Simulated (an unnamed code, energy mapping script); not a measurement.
# FeCl3 monolayer: J from the energies of magnetic orders, part 2 of 3

How strongly do the moments of FeCl3 monolayer couple under PBE+U (3.82 eV)? The plan is to run several orders and fit a Heisenberg model.

PBE with U = 3.82 eV on Fe d, ortho-atomic projectors; plane waves, U on orthogonalised atomic orbitals unless named otherwise, collinear spin, no spin–orbit coupling.

So far. Step 4 (Order 1: parallel, cell A of 8 atoms): The run ends ferromagnetic.

### 5. Run 2 (compensated +−; cell A, 8 atoms)

This order reverses 3 of the 3 neighbours at 3.52 Å, 0 of the 6 neighbours at 6.10 Å and 3 of the 3 neighbours at 7.04 Å, counted for an average magnetic atom.

input.yaml

```yaml
crystal:
  lattice:
    - [6.100388011, 0.0, 0.0]
    - [-3.050194006, 5.28309099, 0.0]
    - [0.0, 0.0, 17.726677]
  atoms:
    - { symbol: Fe, position: [0.666667, 0.333333, 0.499727], spin: 4.0 }
    - { symbol: Cl, position: [0.359889, 0.9998, 0.576909] }
    - { symbol: Cl, position: [0.0002, 0.360088, 0.576909] }
    - { symbol: Cl, position: [0.639912, 0.640111, 0.576909] }
    - { symbol: Cl, position: [0.999809333, 0.641586667, 0.423091] }
    - { symbol: Cl, position: [0.641778333, 0.000190667, 0.423091] }
    - { symbol: Cl, position: [0.358413333, 0.358221667, 0.423091] }
    - { symbol: Fe, position: [0.333333667, 0.666666333, 0.499892], spin: -4.0 }
magnetization:
  spin_polarized: true
kpoints:
  mp_grid: { grid: [6, 6, 1] }
hamiltonian:
  xc: pbe
  hubbard:
    sites:
      - { species: Fe, l: d, u_eff: 3.82 }
      - { site: 0, l: d, u_eff: 3.82, starting_ns: [{ spin: up, occupation_matrix: fe1_major }, { spin: down, occupation_matrix: fe1_minor }] }
      - { site: 7, l: d, u_eff: 3.82, starting_ns: [{ spin: up, occupation_matrix: fe8_minor }, { spin: down, occupation_matrix: fe8_major }] }
    projectors: ortho-atomic
    occupation_matrices:
      fe1_major:
        matrix:
          - [0.998, 0.0, 0.0, 0.0, 0.0]
          - [0.0, 0.997, 0.0, 0.001, 0.0]
          - [0.0, 0.0, 0.997, 0.0, -0.001]
          - [0.0, 0.001, 0.0, 0.998, 0.0]
          - [0.0, 0.0, -0.001, 0.0, 0.998]
      fe1_minor:
        matrix:
          - [0.073, 0.0, 0.0, 0.0, 0.0]
          - [0.0, 0.297, 0.0, -0.147, -0.001]
          - [0.0, 0.0, 0.297, -0.001, 0.147]
          - [0.0, -0.147, -0.001, 0.186, 0.0]
          - [0.0, -0.001, 0.147, 0.0, 0.186]
      fe8_major:
        matrix:
          - [0.998, 0.0, 0.0, 0.0, 0.0]
          - [0.0, 0.997, 0.0, 0.001, 0.0]
          - [0.0, 0.0, 0.997, 0.0, -0.001]
          - [0.0, 0.001, 0.0, 0.998, 0.0]
          - [0.0, 0.0, -0.001, 0.0, 0.998]
      fe8_minor:
        matrix:
          - [0.073, 0.0, 0.0, 0.0, 0.0]
          - [0.0, 0.297, 0.0, -0.147, 0.001]
          - [0.0, 0.0, 0.297, 0.001, 0.147]
          - [0.0, -0.147, 0.001, 0.186, 0.0]
          - [0.0, 0.001, 0.147, 0.0, 0.186]
scf:
  occupations: { method: fermi_dirac, width: 0.07 }
output:
  eigenvalues: true
  write_density: true
  write_potential: true
  elf: true
  volumetric_format: npy
```

Run with:

```
dft run input.yaml --threads 4 --pin off --max-ram 8192MiB --backend cpu --events-out ev --progress --plain --runs-dir out
```

Numbers of over 12 decimals in the logs are rounded to 6 here.

What it wrote:

```text
[...]
Crystal: 8 atoms, lattice volume = 571.311 Å³
Basis set: ecut = 420 eV, 11153 PW (Γ)
Bands: 50, of which v1, the nominal top of the filled ones, is band 37 counted from 1 (36 counted from 0)
Symmetry: 3 space group operations
[...]
k-points: 8 of 36 (time reversal used)
[...]
Starting moments: Σ|m| = 8 μB on 2 of 8 sites
Starting magnetic order: compensated ferrimagnet; no operation exchanges its spin sublattices
[...]
SCF iter   1: F=—  HF=-15441.715812 eV  |F-HF|=—  |Δ(HF+E_count)|=         —  Δρ=2.48e-2 (↑2.48e-2 ↓2.48e-2)  dr2=9.95e0  dr2_m=1.65e0  M=0.000 μB ∫|m|=9.286 μB  β_m=1.00  ethr=3.10e-3  ⟨swp⟩=7.7  Hψ=3630  notcnv=0  defer=18
[...]
SCF iter  16: F=-15440.687055 eV  HF=-15440.687055 eV  |F-HF|=1.56e-10  |Δ(HF+E_count)|=   8.79e-8  Δρ=4.30e-7 (↑3.11e-7 ↓4.30e-7)  dr2=5.09e-10  dr2_m=5.79e-10  M=-0.000 μB ∫|m|=8.975 μB  ethr=1.35e-10  ⟨swp⟩=1.0  Hψ=2160  notcnv=0
SCF 1 converged in 16 iterations: F = -15440.687055 eV  dr2 = 5.09e-10
[...]
SCF converged after 16 iterations
Magnetization: -0.0000 μB (37.0000 up, 37.0000 down)
Absolute magnetization: 8.9710 μB (∫|ρ↑−ρ↓|, with the PAW one-centre terms)
[...]
Per-site moments (μB) at R_I (Å): [(3.946577, 0.983987), (-0.000741125, 0.984049), (-0.000741125, 0.984049), (-0.000741125, 0.984049), (0.000741631, 0.983987), (0.000741631, 0.983987), (0.000741631, 0.983987), (-3.946629, 0.984049)]
Free energy (F): -15440.687055 eV
[...]
Internal energy: -15440.687052 eV  (E = F + TS)
E sigma→0 (E₀):  -15440.687053 eV
Entropy (-TS):   -0.000003 eV (-0.000 meV/atom)
Fermi energy:    -3.239619 eV
[...]
--- Specified on-site occupations, and those of the state reported ---
  electrons in the specified blocks: 12.0540 specified, 12.0500 found
[...]
--- Band table (eV; the first three rows and the last of 16) ---
  k-point 0 ↑: bands = [... 33 lower, -4.6286, -4.6286, -4.2365, -4.2365, -2.1631, -2.1631, -2.1598, -1.9697, ... 9 higher]
  k-point 1 ↑: bands = [... 33 lower, -4.8401, -4.6696, -4.2840, -4.2636, -2.1658, -2.1319, -2.1206, -2.0353, ... 9 higher]
  k-point 2 ↑: bands = [... 33 lower, -4.7822, -4.6343, -4.3338, -4.3270, -2.1840, -2.1611, -2.0941, -2.0327, ... 9 higher]
  k-point 7 ↓: bands = [... 33 lower, -4.8214, -4.7232, -4.3048, -4.2423, -2.1779, -2.1191, -2.0917, -2.0403, ... 9 higher]
Occupation matrices written to <dir>
```

Elapsed: 20 s, on 4 threads of Arm Neoverse V1, shared host; peak memory 1.3 GiB; 79 s of CPU time.

Spin moment in the sphere by atom:

```csv
atom,spin moment in the sphere (μB)
Fe1,3.95
Cl2,0.00
Cl3,0.00
Cl4,0.00
Cl5,0.00
Cl6,0.00
Cl7,0.00
Fe8,-3.95
```

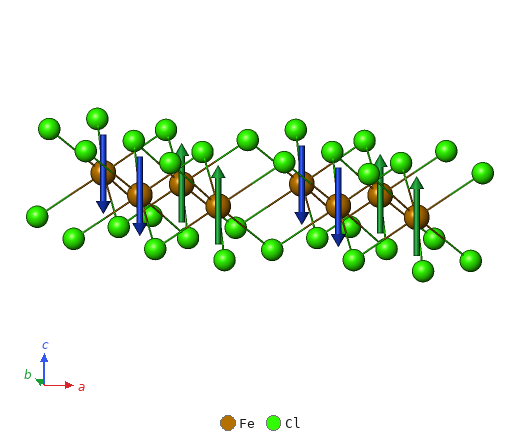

Spin moment in the sphere as arrows, the longest 3.95 μB. Up and down stand for the sign. Arrows give size and sign along the axis of quantisation, drawn up and down the page. The two directions have two colours. 2×2×1 cells are drawn. Some periodic images of atoms are drawn too.

The run ends antiferromagnetic, 1.41 meV a magnetic atom below the parallel order of its cell.

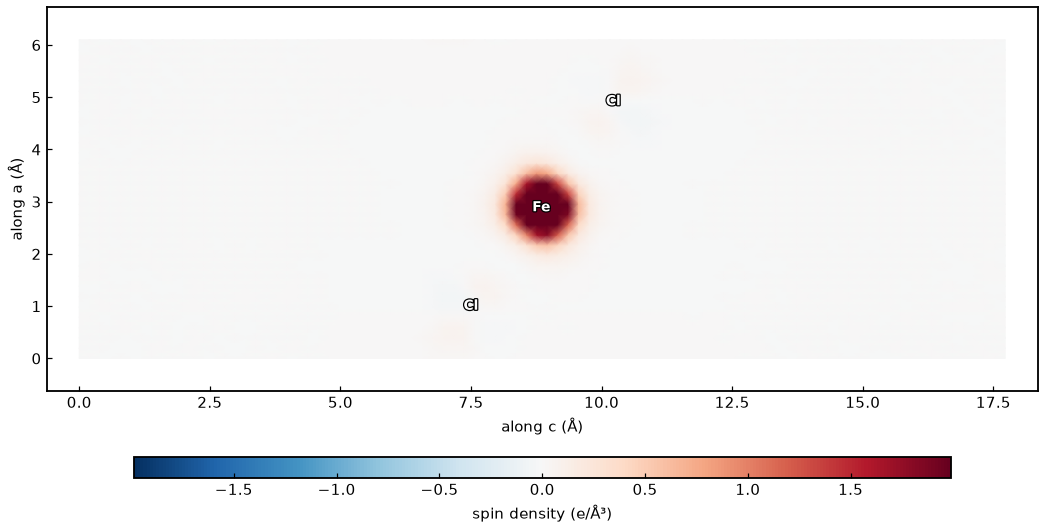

Spin density in the ca plane at fractional y = 0.333, with atoms of Fe and Cl within 0.2 Å of it. The map starts off the cell's origin, so that atoms lie inside it.

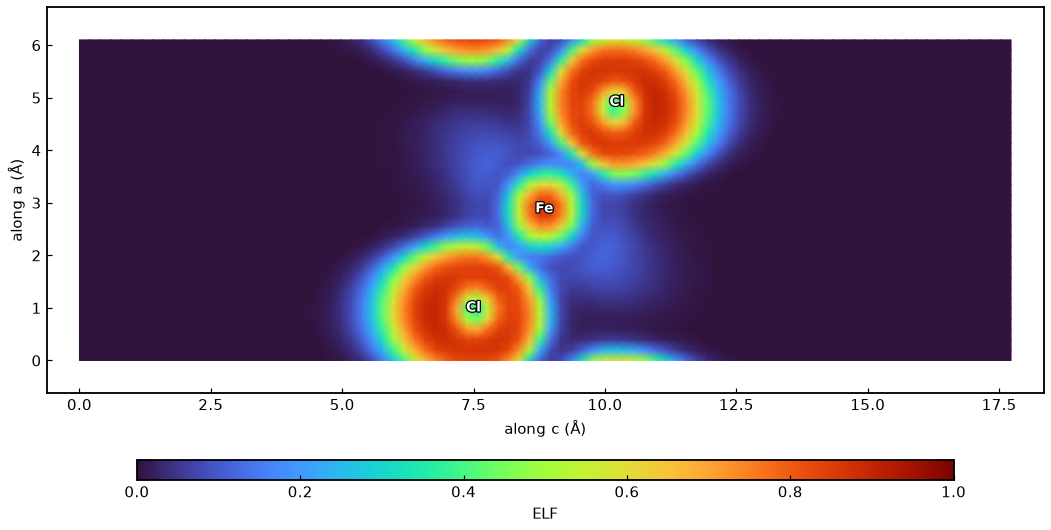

ELF in the ca plane at fractional y = 0.333, with atoms of Fe and Cl within 0.2 Å of it. It is the smooth field of the valence electrons, not physical close to the nuclei. The map starts off the cell's origin, so that atoms lie inside it.

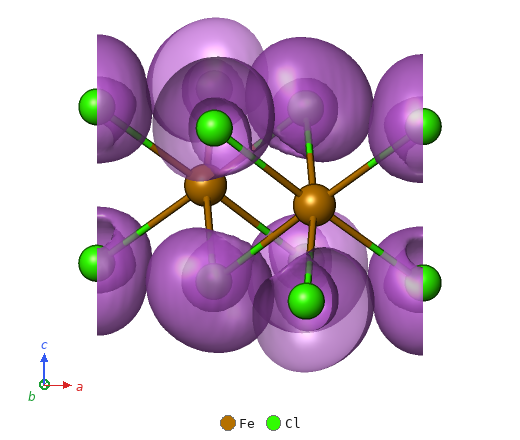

Surface of ELF = 0.83.

### 6. Parallel start in cell B (16 atoms)

The parallel order again, as the reference for this cell.

input.yaml

```yaml
crystal:
  lattice:
    - [6.100388011, 0.0, 0.0]
    - [-6.100388012, 10.56618198, 0.0]
    - [0.0, 0.0, 17.726677]
  atoms:
    - { symbol: Fe, position: [0.666667, 0.1666665, 0.499727], spin: 4.0 }
    - { symbol: Fe, position: [0.666667, 0.6666665, 0.499727], spin: 4.0 }
    - { symbol: Cl, position: [0.359889, 0.4999, 0.576909] }
    - { symbol: Cl, position: [0.359889, 0.9999, 0.576909] }
    - { symbol: Cl, position: [0.0002, 0.180044, 0.576909] }
    - { symbol: Cl, position: [0.0002, 0.680044, 0.576909] }
    - { symbol: Cl, position: [0.639912, 0.3200555, 0.576909] }
    - { symbol: Cl, position: [0.639912, 0.8200555, 0.576909] }
    - { symbol: Cl, position: [0.999809333, 0.320793334, 0.423091] }
    - { symbol: Cl, position: [0.999809333, 0.820793334, 0.423091] }
    - { symbol: Cl, position: [0.641778333, 9.5334e-05, 0.423091] }
    - { symbol: Cl, position: [0.641778333, 0.500095334, 0.423091] }
    - { symbol: Cl, position: [0.358413333, 0.179110834, 0.423091] }
    - { symbol: Cl, position: [0.358413333, 0.679110834, 0.423091] }
    - { symbol: Fe, position: [0.333333667, 0.333333166, 0.499892], spin: 4.0 }
    - { symbol: Fe, position: [0.333333667, 0.833333166, 0.499892], spin: 4.0 }
magnetization:
  spin_polarized: true
kpoints:
  mp_grid: { grid: [6, 3, 1] }
hamiltonian:
  xc: pbe
  hubbard:
    sites:
      - { species: Fe, l: d, u_eff: 3.82 }
      - { site: 0, l: d, u_eff: 3.82, starting_ns: [{ spin: up, occupation_matrix: fe1_major }, { spin: down, occupation_matrix: fe1_minor }] }
      - { site: 1, l: d, u_eff: 3.82, starting_ns: [{ spin: up, occupation_matrix: fe1_major }, { spin: down, occupation_matrix: fe1_minor }] }
      - { site: 14, l: d, u_eff: 3.82, starting_ns: [{ spin: up, occupation_matrix: fe8_major }, { spin: down, occupation_matrix: fe8_minor }] }
      - { site: 15, l: d, u_eff: 3.82, starting_ns: [{ spin: up, occupation_matrix: fe8_major }, { spin: down, occupation_matrix: fe8_minor }] }
    projectors: ortho-atomic
    occupation_matrices:
      fe1_major:
        matrix:
          - [0.998, 0.0, 0.0, 0.0, 0.0]
          - [0.0, 0.997, 0.0, 0.001, 0.0]
          - [0.0, 0.0, 0.997, 0.0, -0.001]
          - [0.0, 0.001, 0.0, 0.998, 0.0]
          - [0.0, 0.0, -0.001, 0.0, 0.998]
      fe1_minor:
        matrix:
          - [0.073, 0.0, 0.0, 0.0, 0.0]
          - [0.0, 0.297, 0.0, -0.147, -0.001]
          - [0.0, 0.0, 0.297, -0.001, 0.147]
          - [0.0, -0.147, -0.001, 0.186, 0.0]
          - [0.0, -0.001, 0.147, 0.0, 0.186]
      fe8_major:
        matrix:
          - [0.998, 0.0, 0.0, 0.0, 0.0]
          - [0.0, 0.997, 0.0, 0.001, 0.0]
          - [0.0, 0.0, 0.997, 0.0, -0.001]
          - [0.0, 0.001, 0.0, 0.998, 0.0]
          - [0.0, 0.0, -0.001, 0.0, 0.998]
      fe8_minor:
        matrix:
          - [0.073, 0.0, 0.0, 0.0, 0.0]
          - [0.0, 0.297, 0.0, -0.147, 0.001]
          - [0.0, 0.0, 0.297, 0.001, 0.147]
          - [0.0, -0.147, 0.001, 0.186, 0.0]
          - [0.0, 0.001, 0.147, 0.0, 0.186]
scf:
  occupations: { method: fermi_dirac, width: 0.07 }
output:
  eigenvalues: true
```

What it wrote:

```text
[...]
Crystal: 16 atoms, lattice volume = 1142.623 Å³
Basis set: ecut = 420 eV, 22317 PW (Γ)
Bands: 99, of which v1, the nominal top of the filled ones, is band 74 counted from 1 (73 counted from 0)
Symmetry: 2 space group operations
[...]
k-points: 10 of 18 (time reversal used)
[...]
Starting moments: Σ|m| = 16 μB on 4 of 16 sites
[...]
k-point 1 ↑: bands = [... 70 lower, -5.0640, -4.9737, -4.9390, -4.9116, -4.7394, -4.7150, -4.4896, -4.4802, ... 21 higher]
  k-point 2 ↑: bands = [... 70 lower, -5.0508, -4.9737, -4.9116, -4.8880, -4.8274, -4.7394, -4.4802, -4.4670, ... 21 higher]
  k-point 9 ↓: bands = [... 70 lower, -2.2030, -2.2023, -2.1412, -2.1410, -2.0006, -2.0002, -1.9132, -1.9130, ... 21 higher]
Occupation matrices written to <dir>
[key lines of the parts left out:]
SCF converged after 16 iterations
Magnetization: 20.0000 μB (84.0000 up, 64.0000 down)
Free energy (F): -30881.368475 eV
Fermi energy:    -3.284733 eV
```

Elapsed: 1.7 min, on 4 threads; peak memory 3.4 GiB; 6.7 min of CPU time.

The run ends ferromagnetic. For each magnetic atom its energy differs from the parallel run of the first cell by 0.00 meV, an error that one common reference would have brought in.

### 7. Order 4: compensated +−+−, cell B of 16 atoms

This order reverses 1 of the 3 neighbours at 3.52 Å, 4 of the 6 neighbours at 6.10 Å and 3 of the 3 neighbours at 7.04 Å, counted for an average magnetic atom.

input.yaml: that of step 6 with these lines changed.

```diff
@@ -7,3 +7,3 @@
     - { symbol: Fe, position: [0.666667, 0.1666665, 0.499727], spin: 4.0 }
-    - { symbol: Fe, position: [0.666667, 0.6666665, 0.499727], spin: 4.0 }
+    - { symbol: Fe, position: [0.666667, 0.6666665, 0.499727], spin: -4.0 }
     - { symbol: Cl, position: [0.359889, 0.4999, 0.576909] }
@@ -21,3 +21,3 @@
     - { symbol: Fe, position: [0.333333667, 0.333333166, 0.499892], spin: 4.0 }
-    - { symbol: Fe, position: [0.333333667, 0.833333166, 0.499892], spin: 4.0 }
+    - { symbol: Fe, position: [0.333333667, 0.833333166, 0.499892], spin: -4.0 }
 magnetization:
@@ -32,5 +32,5 @@
       - { site: 0, l: d, u_eff: 3.82, starting_ns: [{ spin: up, occupation_matrix: fe1_major }, { spin: down, occupation_matrix: fe1_minor }] }
-      - { site: 1, l: d, u_eff: 3.82, starting_ns: [{ spin: up, occupation_matrix: fe1_major }, { spin: down, occupation_matrix: fe1_minor }] }
+      - { site: 1, l: d, u_eff: 3.82, starting_ns: [{ spin: up, occupation_matrix: fe1_minor }, { spin: down, occupation_matrix: fe1_major }] }
       - { site: 14, l: d, u_eff: 3.82, starting_ns: [{ spin: up, occupation_matrix: fe8_major }, { spin: down, occupation_matrix: fe8_minor }] }
-      - { site: 15, l: d, u_eff: 3.82, starting_ns: [{ spin: up, occupation_matrix: fe8_major }, { spin: down, occupation_matrix: fe8_minor }] }
+      - { site: 15, l: d, u_eff: 3.82, starting_ns: [{ spin: up, occupation_matrix: fe8_minor }, { spin: down, occupation_matrix: fe8_major }] }
     projectors: ortho-atomic
```

What it wrote:

```text
[...]
Crystal: 16 atoms, lattice volume = 1142.623 Å³
Basis set: ecut = 420 eV, 22317 PW (Γ)
Bands: 99, of which v1, the nominal top of the filled ones, is band 74 counted from 1 (73 counted from 0)
Symmetry: 1 space group operations
[...]
k-points: 10 of 18 (time reversal used)
[...]
Starting moments: Σ|m| = 16 μB on 4 of 16 sites
[...]
k-point 1 ↑: bands = [... 70 lower, -4.4712, -4.3634, -4.2852, -4.2002, -2.2760, -2.2518, -2.2318, -2.2029, ... 21 higher]
  k-point 2 ↑: bands = [... 70 lower, -4.4525, -4.3683, -4.2607, -4.2332, -2.2769, -2.2506, -2.2044, -2.1770, ... 21 higher]
  k-point 9 ↓: bands = [... 70 lower, -4.4129, -4.4127, -4.2484, -4.2482, -2.3115, -2.3110, -2.2027, -2.2025, ... 21 higher]
Occupation matrices written to <dir>
[key lines of the parts left out:]
SCF converged after 16 iterations
Magnetization: 0.0000 μB (74.0000 up, 74.0000 down)
Free energy (F): -30881.386837 eV
Fermi energy:    -3.272484 eV
```

It took 56 s on 4 threads; peak memory 3.3 GiB.

The run ends antiferromagnetic, 4.59 meV a magnetic atom below the parallel order of its cell.

(Continued in part 3 of 3.)

[Logs and program files are shortened in this print: banners, set-up blocks, solver, clock and traceback lines can be left out without a mark of their own.]

[Logs are printed without paths, hosts, clocks, repeated set-up lines and the standing remarks that a program may print on its own settings, such as how far it seeks lower states.]

[Hosts, paths, dates, database ids (printed as entryN), source tags and the programs' standing remarks are cut or masked in the printed files.]

[Where a cell is said to come from a database of computed structures, the database is the Materials Project.]
